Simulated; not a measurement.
# Vibrational spectrum of crystalline MoP

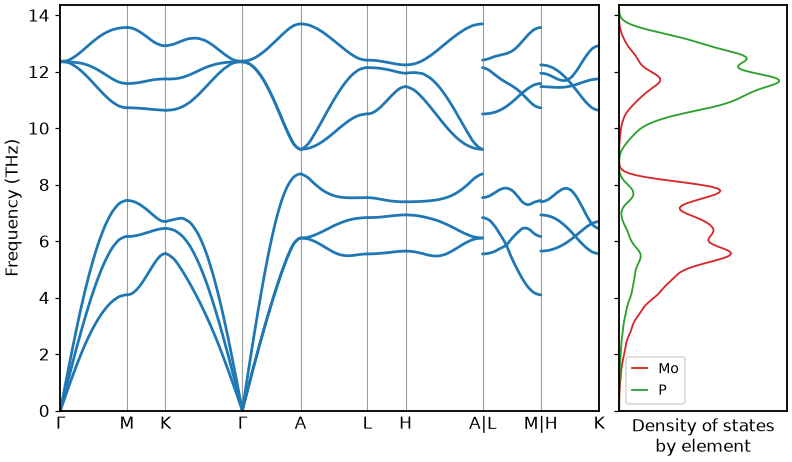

MoP (space group P6̄m2, No. 187), a = 3.191 Å and c = 3.157 Å. The phonons were computed with LDA from force constants that density-functional perturbation theory gave on 3 × 3 × 4 wavevectors (a plane-wave cutoff of 420 eV and 15 × 15 × 12 k-points), at the computed lattice constants. The density of states beside it is slightly smoothed.

The primitive cell holds two atoms, which makes six branches: three acoustic ones and three optical ones. A gap from 8.38 to 9.25 THz parts the acoustic from the optical branches. Under the gap Mo carries about 85 % of the kinetic energy, over it P carries about 85 %. Half of the modes lie below 8.36 THz, and the density of states is highest near 11.69 THz. At 300 K the thermal energy kT corresponds to 6.25 THz; the harmonic heat capacity then reaches 84 % of the classical 3R per mole of atoms.

| point | frequencies (THz) |
| --- | --- |
| Γ | 0.00 (3×), 12.35 (2×), 12.37 |
| M | 4.10, 6.16, 7.44, 10.72, 11.58, 13.56 |
| K | 5.56, 6.45, 6.69, 10.63, 11.74, 12.92 |
| A | 6.11 (2×), 8.38, 9.25 (2×), 13.69 |
| L | 5.54, 6.83, 7.54, 10.50, 12.14, 12.41 |
| H | 5.65, 6.93, 7.39, 11.47, 11.94, 12.24 |

Cost of the run (DFPT phonons, LDA, MoP, 2 atoms, k-mesh 15×15×12, cutoff 420 eV, q-mesh 3×3×4): 3.5 min of wall time on 4 threads of Arm Neoverse V2, shared host.
